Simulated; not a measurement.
Field-gradient calculation of Cu₃Pd₃B (part 1 of 3)

The run: field-gradient calculation of Cu₃Pd₃B (Fd-3m, 28 atoms in the cell). Method and program: DFT, PBE, dispersion d3bjatm, plane waves, PAW, no spin polarisation.

The structure derives from an entry of the Crystallography Open Database. Figures and captions count atoms from 1; the log counts them from 0 in places.

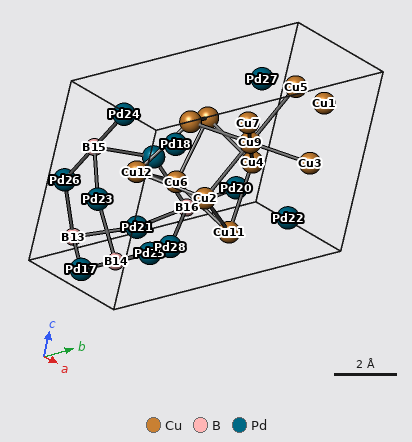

**Figure 1.** The structure (ball-and-stick view of the cell of the calculation, seen slightly off an axis; atoms are numbered from 1 in the order of the input). An atom can appear more than once, as a periodic image. Near neighbours in the periodic cell (some may lie outside the picture): Cu has 3 Cu at 2.41 Å; Cu has 6 Cu at 2.41 Å; B has 6 Pd at 2.12 Å; Pd has 2 B at 2.12 Å.

**Key numbers**

```csv
quantity,value
outcome,converged
space group (tolerance 0.01 Å),Fd-3m (227)
electrons treated,456
free energy,−163818.6059 eV
Fermi energy,18.225 eV
pressure,−0.29 GPa
field gradient V_zz (10²¹ V/m²),"Cu −0.34, Cu −0.34, Cu −0.34, Cu −0.34, Cu −0.34, Cu −0.34, Cu −0.34, Cu −0.34 (the first 8 of 28 sites)"
largest force (length of the vector),0.262 eV/Å
hardware,"2 threads of Intel Xeon @ 2.50GHz (Skylake/Cascade Lake), 189 GiB of memory available, shared host"
wall time,1.7 min (CPU time 3.2 min)
peak memory,1.6 GiB
```

**Notes**

Settings chosen away from the usual ones: hamiltonian.dispersion = "d3bjatm". Warnings of the run: the field gradients leave out spin–orbit coupling.

**The input**
```yaml
crystal:
  lattice:
    - [0.0, 5.568, 5.568]
    - [5.568, 0.0, 5.568]
    - [5.568, 5.568, 0.0]
  atoms:
    - { symbol: Cu, position: [0.8337, 0.8337, 0.8337] }
    - { symbol: Cu, position: [0.7511, 0.4163, 0.4163] }
    - { symbol: Cu, position: [0.8337, 0.8337, 0.4989] }
    - { symbol: Cu, position: [0.4163, 0.7511, 0.4163] }
    - { symbol: Cu, position: [0.4989, 0.8337, 0.8337] }
    - { symbol: Cu, position: [0.4163, 0.4163, 0.4163] }
    - { symbol: Cu, position: [0.8337, 0.4989, 0.8337] }
    - { symbol: Cu, position: [0.4163, 0.4163, 0.7511] }
    - { symbol: Cu, position: [0.625, 0.625, 0.625] }
    - { symbol: Cu, position: [0.125, 0.625, 0.625] }
    - { symbol: Cu, position: [0.625, 0.625, 0.125] }
    - { symbol: Cu, position: [0.625, 0.125, 0.625] }
    - { symbol: B, position: [0.125, 0.125, 0.125] }
    - { symbol: B, position: [0.625, 0.125, 0.125] }
    - { symbol: B, position: [0.125, 0.125, 0.625] }
    - { symbol: B, position: [0.125, 0.625, 0.125] }
    - { symbol: Pd, position: [0.44582, 0.05418, 0.05418] }
    - { symbol: Pd, position: [0.80418, 0.19582, 0.80418] }
    - { symbol: Pd, position: [0.05418, 0.44582, 0.44582] }
    - { symbol: Pd, position: [0.19582, 0.80418, 0.19582] }
    - { symbol: Pd, position: [0.05418, 0.44582, 0.05418] }
    - { symbol: Pd, position: [0.80418, 0.80418, 0.19582] }
    - { symbol: Pd, position: [0.44582, 0.05418, 0.44582] }
    - { symbol: Pd, position: [0.19582, 0.19582, 0.80418] }
    - { symbol: Pd, position: [0.80418, 0.19582, 0.19582] }
    - { symbol: Pd, position: [0.05418, 0.05418, 0.44582] }
    - { symbol: Pd, position: [0.19582, 0.80418, 0.80418] }
    - { symbol: Pd, position: [0.44582, 0.44582, 0.05418] }
kpoints:
  mp_grid: { grid: [5, 5, 5] }
scf:
  occupations: { method: fermi_dirac, width: 0.05 }
hamiltonian:
  xc: pbe
  pseudopotentials: { kind: paw }
  dispersion: d3bjatm
output:
  forces: true
  stress: true
  populations: true
  efg:
    quadrupole_moments_barn: { Cu: -0.22, B: 0.04059, Pd: 0.66 }
    contact_densities: true
  write_density: true
  write_potential: true
  elf: true
  volumetric_format: npy
```

Launch command:
```bash
dft run input.yaml --threads 2 --pin off --max-ram 5120MiB --backend cpu --events-out ev --progress --plain --runs-dir out
```

**Output**
```
Pd: output.efg is read without spin–orbit coupling, which moves field gradients at and beside such atoms by some per cent and up to a factor of two; PAW files take it under magnetization.noncollinear and magnetization.spin_orbit
Engine: dft, x86_64-unknown-linux-gnu
Pseudopotentials: kind: paw
Pseudopotential: Cu, paw, valence charge 19, recommended cutoff 420 eV (normal), Cu.paw
Pseudopotential: B, paw, valence charge 3, recommended cutoff 420 eV (normal), B.paw
Pseudopotential: Pd, paw, valence charge 18, recommended cutoff 420 eV (normal), Pd.paw
Functional definition: PBE
  parameter kappa = 0.804
  parameter beta = 0.06672455060314922
  exchange = pbe_x(kappa = kappa, mu = beta*pi^2/3)
  correlation = pbe_c(beta = beta)
Crystal: 28 atoms, lattice volume = 345.245 Å³
Basis set: ecut = 420 eV, 6735 PW (Γ), exchange–correlation on 108×108×108 points (8 copies of the dense FFT grid, shifted against one another)
Bands: 274, of which v1, the nominal top of the filled ones, is band 228 counted from 1 (227 counted from 0)
Symmetry: 48 space group operations
Space group: Fd-3m (ITA 227), of the structure as read, at distance tolerance 7.0e-5 Å
k-points: 10 of 125
Non-local potential: Cu, projectors of the file, l = 0: 3, l = 1: 2, l = 2: 3, l = 3: 1
Non-local potential: B, projectors of the file, l = 0: 2, l = 1: 2, l = 2: 1
Non-local potential: Pd, projectors of the file, l = 0: 2, l = 1: 2, l = 2: 2, l = 3: 1
PAW form: soft (Blöchl's): semilocal exchange-correlation on the pseudo side does not see the compensation charge
PAW one-centre angular grid: Cu, 590 points (default); XC on 64 Gauss nodes
PAW one-centre angular grid: B, 110 points (default); XC on 64 Gauss nodes
PAW one-centre angular grid: Pd, 590 points (default); XC on 64 Gauss nodes
Initial density: superposition of atomic densities (neutral atoms: chi_scale 0, normalization atom), corrected by the library's trained network
Initial wavefunctions: pseudopotential atomic-orbital guess
Functional: x = pbe(κ = 0.804, μ = 0.2195149727645171), c = pbe(β = 0.06672455060314922)
SCF iter   1: F=—  HF=-163818.627012 eV  |F-HF|=—  |Δ(HF+E_count)|=         —  Δρ=7.34e-3  dr2=1.78e-1  ethr=1.77e-3  ⟨swp⟩=5.8  Hψ=9959  notcnv=0  defer=131
preconditioner: auto → Kerker (q_TF=auto, 2.858 Å⁻¹)  [metal: Δε(μ)=0.048 eV  Ē_g=9.085 eV  σ=0.050 eV  W_gap=0.22  n_scr=136 (ndim 8)  ℏωp=32.5 eV  f_vac=0.001  D(μ)=8.32/eV (n_scr^D=58)]
SCF iter   2: F=—  HF=-163818.612293 eV  |F-HF|=—  |Δ(HF+E_count)|=   1.47e-2  Δρ=2.88e-3  dr2=4.24e-2  ethr=3.91e-5  ⟨swp⟩=2.0  Hψ=3922  notcnv=0  defer=251
SCF iter   3: F=—  HF=-163818.608297 eV  |F-HF|=—  |Δ(HF+E_count)|=   4.00e-3  Δρ=1.71e-3  dr2=1.98e-2  ethr=9.31e-6  ⟨swp⟩=2.2  Hψ=3704  notcnv=0  defer=251
SCF iter   4: F=—  HF=-163818.606172 eV  |F-HF|=—  |Δ(HF+E_count)|=   2.13e-3  Δρ=4.85e-4  dr2=1.84e-3  ethr=4.35e-6  ⟨swp⟩=2.0  Hψ=3063  notcnv=0  defer=251
SCF iter   5: F=—  HF=-163818.605993 eV  |F-HF|=—  |Δ(HF+E_count)|=   1.78e-4  Δρ=1.43e-4  dr2=8.44e-5  ethr=4.05e-7  ⟨swp⟩=2.0  Hψ=3696  notcnv=0  defer=251
SCF iter   6: F=—  HF=-163818.605859 eV  |F-HF|=—  |Δ(HF+E_count)|=   1.35e-4  Δρ=1.08e-4  dr2=4.19e-5  ethr=1.85e-8  ⟨swp⟩=2.1  Hψ=4576  notcnv=0  defer=251
SCF iter   7: F=—  HF=-163818.605856 eV  |F-HF|=—  |Δ(HF+E_count)|=   2.65e-6  Δρ=4.51e-5  dr2=9.85e-6  ethr=9.19e-9  ⟨swp⟩=2.0  Hψ=3495  notcnv=0  defer=251
SCF iter   8: F=—  HF=-163818.605855 eV  |F-HF|=—  |Δ(HF+E_count)|=   1.21e-6  Δρ=1.50e-5  dr2=1.06e-6  ethr=2.16e-9  ⟨swp⟩=2.0  Hψ=4456  notcnv=0  defer=251
SCF iter   9: F=—  HF=-163818.605854 eV  |F-HF|=—  |Δ(HF+E_count)|=   1.58e-7  Δρ=4.61e-6  dr2=1.68e-7  ethr=2.33e-10  ⟨swp⟩=2.0  Hψ=3680  notcnv=0  defer=251
SCF iter  10: F=-163818.605854 eV  HF=-163818.605854 eV  |F-HF|=2.21e-8  |Δ(HF+E_count)|=   2.00e-8  Δρ=2.45e-6  dr2=3.75e-8  ethr=2.19e-11  ⟨swp⟩=11.5  Hψ=17900  notcnv=0
SCF 1 converged in 10 iterations: F = -163818.605854 eV  dr2 = 3.75e-8
  greatest PAW one-centre occupation: 1.000 electrons in one spin orbital (limit 2), on the Cu atom at site 4 (counted from 0), in its partial waves of l = 0
```

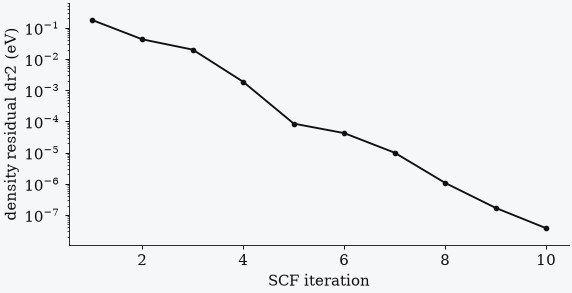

**Figure 2.** Convergence of the self-consistent field: density residual dr2 against the SCF iteration. The residual falls at every step.

```
SCF converged after 10 iterations
Free energy (F): -163818.605854 eV
Harris-Foulkes:  -163818.605854 eV  (|F-HF|=2.21e-8)
Internal energy: -163818.532059 eV  (E = F + TS)
E sigma→0 (E₀):  -163818.568957 eV
Entropy (-TS):   -0.073796 eV (-2.636 meV/atom)
Fermi energy:    18.225042 eV
--- Per-component energies (eV) ---
  E_band       = -5968.937647
  E_kinetic    = 9958.039291
  E_local      = -76566.460904  (includes V_loc(G=0)·N_el)
  E_nonlocal   = 7353.322632
  E_hartree    = 33396.658880
  E_xc         = -3231.933028
  E_vxc        = -4085.703877  (∫ρ·V_xc dr)
  E_paw        = -65290.750538  (= ΣΔE_a)
  E_vpaw       = -9421.453235  (= ΣTr[D̂ρ^β])
  E_aug_tail   = 0.005575  (compensation charges beyond the density's cutoff)
  E_ewald      = -69423.780543
  E_disp       = -13.633423  (pairwise vdW)
  E_smearing   = -0.073796  (= −TS)
  E_closure    = -0.000000  (closes the sum)
  Σ components = -163818.605854   (vs F -163818.605854, Δ=0.00e0)
--- Forces (eV/Å), atoms counted from 1 ---
  atom   1  Cu    -0.15130506    -0.15130506    -0.15130506
  atom   2  Cu     0.15130506    -0.15130506    -0.15130506
  atom   3  Cu     0.15130506     0.15130506    -0.15130506
  atom   4  Cu    -0.15130506     0.15130506    -0.15130506
  atom   5  Cu    -0.15130506     0.15130506     0.15130506
  atom   6  Cu     0.15130506     0.15130506     0.15130506
  atom   7  Cu     0.15130506    -0.15130506     0.15130506
  atom   8  Cu    -0.15130506    -0.15130506     0.15130506
  atom   9  Cu     0.00000000    -0.00000000    -0.00000000
  atom  10  Cu     0.00000000    -0.00000000    -0.00000000
  atom  11  Cu     0.00000000    -0.00000000    -0.00000000
  atom  12  Cu     0.00000000    -0.00000000    -0.00000000
  atom  13  B     -0.00000000     0.00000000    -0.00000000
  atom  14  B      0.00000000     0.00000000    -0.00000000
  atom  15  B     -0.00000000     0.00000000    -0.00000000
  atom  16  B     -0.00000000     0.00000000     0.00000000
  atom  17  Pd    -0.06986311     0.00000000     0.00000000
  atom  18  Pd    -0.00000000    -0.06986311     0.00000000
  atom  19  Pd     0.06986311    -0.00000000     0.00000000
  atom  20  Pd     0.00000000     0.06986311     0.00000000
  atom  21  Pd    -0.00000000    -0.06986311    -0.00000000
  atom  22  Pd     0.00000000    -0.00000000    -0.06986311
  atom  23  Pd     0.00000000     0.06986311    -0.00000000
  atom  24  Pd    -0.00000000    -0.00000000     0.06986311
  atom  25  Pd     0.06986311    -0.00000000    -0.00000000
  atom  26  Pd     0.00000000     0.00000000    -0.06986311
  atom  27  Pd    -0.06986311     0.00000000    -0.00000000
  atom  28  Pd    -0.00000000     0.00000000     0.06986311
  max |Σ_I F_I| component: 4.16e-17 eV/Å
--- Stress (GPa, compression-positive) ---
       -0.292401       0.000000       0.000000
        0.000000      -0.292401       0.000000
        0.000000      -0.000000      -0.292401
  P = ⅓ Tr σ = -0.2924 GPa (-2.924 kbar)
--- PAW observables at the nuclei: V_zz in 10²¹ V/m², potentials from the cell's mean, atoms counted from 1 ---
  atom   1  Cu V_zz =    -0.336680   η = 0.0000   by run symmetry: allowed   C_q = +1.7910 MHz
            electrostatic potential = -3764.574742 V   contact ρ = 147560.474780 e/Å³
  atom   2  Cu V_zz =    -0.336680   η = 0.0000   by run symmetry: allowed   C_q = +1.7910 MHz
            electrostatic potential = -3764.574742 V   contact ρ = 147560.474780 e/Å³
  atom   3  Cu V_zz =    -0.336680   η = 0.0000   by run symmetry: allowed   C_q = +1.7910 MHz
            electrostatic potential = -3764.574742 V   contact ρ = 147560.474780 e/Å³
  atom   4  Cu V_zz =    -0.336680   η = 0.0000   by run symmetry: allowed   C_q = +1.7910 MHz
            electrostatic potential = -3764.574742 V   contact ρ = 147560.474780 e/Å³
  atom   5  Cu V_zz =    -0.336680   η = 0.0000   by run symmetry: allowed   C_q = +1.7910 MHz
            electrostatic potential = -3764.574742 V   contact ρ = 147560.474780 e/Å³
  atom   6  Cu V_zz =    -0.336680   η = 0.0000   by run symmetry: allowed   C_q = +1.7910 MHz
            electrostatic potential = -3764.574742 V   contact ρ = 147560.474780 e/Å³
  atom   7  Cu V_zz =    -0.336680   η = 0.0000   by run symmetry: allowed   C_q = +1.7910 MHz
            electrostatic potential = -3764.574742 V   contact ρ = 147560.474780 e/Å³
  atom   8  Cu V_zz =    -0.336680   η = 0.0000   by run symmetry: allowed   C_q = +1.7910 MHz
            electrostatic potential = -3764.574742 V   contact ρ = 147560.474780 e/Å³
  atom   9  Cu V_zz =    +1.336158   η = 0.0000   by run symmetry: allowed   C_q = -7.1078 MHz
            electrostatic potential = -3764.462721 V   contact ρ = 147561.865662 e/Å³
  atom  10  Cu V_zz =    +1.336158   η = 0.0000   by run symmetry: allowed   C_q = -7.1078 MHz
            electrostatic potential = -3764.462721 V   contact ρ = 147561.865662 e/Å³
  atom  11  Cu V_zz =    +1.336158   η = 0.0000   by run symmetry: allowed   C_q = -7.1078 MHz
            electrostatic potential = -3764.462721 V   contact ρ = 147561.865662 e/Å³
  atom  12  Cu V_zz =    +1.336158   η = 0.0000   by run symmetry: allowed   C_q = -7.1078 MHz
            electrostatic potential = -3764.462721 V   contact ρ = 147561.865662 e/Å³
  atom  13  B  V_zz =    +0.110731   η = 0.0000   by run symmetry: allowed   C_q = +0.1087 MHz
            electrostatic potential = -333.942120 V   contact ρ = 488.072390 e/Å³
  atom  14  B  V_zz =    +0.110731   η = 0.0000   by run symmetry: allowed   C_q = +0.1087 MHz
            electrostatic potential = -333.942120 V   contact ρ = 488.072390 e/Å³
  atom  15  B  V_zz =    +0.110731   η = 0.0000   by run symmetry: allowed   C_q = +0.1087 MHz
            electrostatic potential = -333.942120 V   contact ρ = 488.072390 e/Å³
  atom  16  B  V_zz =    +0.110731   η = 0.0000   by run symmetry: allowed   C_q = +0.1087 MHz
            electrostatic potential = -333.942120 V   contact ρ = 488.072390 e/Å³
  atom  17  Pd V_zz =    -2.416804   η = 0.8127   by run symmetry: allowed   C_q = -38.5691 MHz
            electrostatic potential = -7252.480679 V   contact ρ = 865651.620543 e/Å³
  atom  18  Pd V_zz =    -2.416804   η = 0.8127   by run symmetry: allowed   C_q = -38.5691 MHz
            electrostatic potential = -7252.480679 V   contact ρ = 865651.620543 e/Å³
  atom  19  Pd V_zz =    -2.416804   η = 0.8127   by run symmetry: allowed   C_q = -38.5691 MHz
            electrostatic potential = -7252.480679 V   contact ρ = 865651.620543 e/Å³
  atom  20  Pd V_zz =    -2.416804   η = 0.8127   by run symmetry: allowed   C_q = -38.5691 MHz
            electrostatic potential = -7252.480679 V   contact ρ = 865651.620543 e/Å³
  atom  21  Pd V_zz =    -2.416804   η = 0.8127   by run symmetry: allowed   C_q = -38.5691 MHz
            electrostatic potential = -7252.480679 V   contact ρ = 865651.620543 e/Å³
  atom  22  Pd V_zz =    -2.416804   η = 0.8127   by run symmetry: allowed   C_q = -38.5691 MHz
            electrostatic potential = -7252.480679 V   contact ρ = 865651.620543 e/Å³
  atom  23  Pd V_zz =    -2.416804   η = 0.8127   by run symmetry: allowed   C_q = -38.5691 MHz
            electrostatic potential = -7252.480679 V   contact ρ = 865651.620543 e/Å³
  atom  24  Pd V_zz =    -2.416804   η = 0.8127   by run symmetry: allowed   C_q = -38.5691 MHz
            electrostatic potential = -7252.480679 V   contact ρ = 865651.620543 e/Å³
  atom  25  Pd V_zz =    -2.416804   η = 0.8127   by run symmetry: allowed   C_q = -38.5691 MHz
            electrostatic potential = -7252.480679 V   contact ρ = 865651.620543 e/Å³
  atom  26  Pd V_zz =    -2.416804   η = 0.8127   by run symmetry: allowed   C_q = -38.5691 MHz
            electrostatic potential = -7252.480679 V   contact ρ = 865651.620543 e/Å³
  atom  27  Pd V_zz =    -2.416804   η = 0.8127   by run symmetry: allowed   C_q = -38.5691 MHz
            electrostatic potential = -7252.480679 V   contact ρ = 865651.620543 e/Å³
  atom  28  Pd V_zz =    -2.416804   η = 0.8127   by run symmetry: allowed   C_q = -38.5691 MHz
            electrostatic potential = -7252.480679 V   contact ρ = 865651.620543 e/Å³
--- Band table (eV; the first three rows and the last of 10) ---
  k-point 0: bands = ["-94.1776", "-94.1768", "-94.1768", "-94.1768", "-94.0398", "-94.0389", "-94.0368", "-94.0368", "-94.0368", "-94.0367", ... 64 levels left out ..., "-32.3637", "-32.3506", "-32.3398", "-32.3262", "-32.3262", "-32.3262", "-32.3149", "-32.3149", "-32.3149", "-32.3084", "-32.3084", "-32.3084", "-32.2972", "-32.2972", "-32.2972", "-32.2965", "-32.2965", "-32.2946", "-32.2946", "-32.2946", "-32.2909", "-32.2909", "7.9322", "9.7308", "9.7308", "9.7308", "10.4236", "11.2844", "11.2844",
      "11.9466", "12.0263", "12.0263", "12.0263", "12.5576", "12.5576", "12.5576", "12.9128", "12.9128", "12.9128", "12.9714", "12.9714", "12.9714", "13.0346", "13.3756", "13.3756", "13.5173", "13.5173", "13.5173", "13.6895", "13.6895", "13.6895", "13.9057", "13.9492", "13.9492", "13.9492", "14.0650", "14.0650", "14.1745", "14.1940", "14.1940", "14.1940", "14.2977", "14.2977", "14.4146", "14.4146", "14.4146", "14.4828", "14.4828", "14.4828",
      "14.4925", "14.4925", "14.6544", "14.7115", "14.7115", "14.7462", "14.7462", "14.7462", "14.7478", "14.8204", "14.8204", "14.8204", "14.8382", "14.8382", "14.8382", "14.8702", "15.0882", "15.0882", "15.0882", "15.1684", "15.1684", "15.1684", "15.2668", "15.2682", "15.2682", "15.2682", "15.2752", "15.2752", "15.2752", "15.2768", "15.2768", "15.2768", "15.2976", "15.2976", "15.6952", "15.6952", "15.6952", "16.0401", "16.0401", "16.0401",
      "16.1000", "16.1000", "16.2202", "16.2202", "16.2202", "16.2700", "16.2700", "16.2700", "16.2738", "16.2738", "16.2738", "16.4241", "16.4241", "16.4530", "16.4530", "16.4530", "16.5180", "16.5180", "16.5180", "16.5345", "16.5345", "16.6564", "16.6564", "16.6564", "16.7904", "16.7944", "16.7944", "16.8118", "16.8118", "16.8118", "16.8321", "16.8411", "16.8411", "16.8411", "16.8921", "16.9085", "16.9085", "16.9085", "16.9945", "16.9945",
      "16.9945", "17.0348", "17.0348", "17.3202", "17.3202", "17.3202", "17.8475", "17.8475", "19.0296", "19.0296", "19.0296", "20.0024", "20.0024", "20.0024", "22.1080", "22.1080", "22.1080", "22.7535", "22.9714", "22.9714", "22.9714", "23.3938", "23.3938", "23.4142", "23.4142", "23.4142", "24.2004", "24.2004", "24.3320", "24.3320", "24.3320", "25.1791", "25.5908", "25.5908", "25.5908", "25.8568", "25.8568", "25.9474", "26.4097", "26.4097",
      "26.4097", "26.4849", "26.4849", "26.4849", "26.5418", "26.5418", "26.5418", "27.3544", "27.9625", "27.9625", "27.9625"]
```
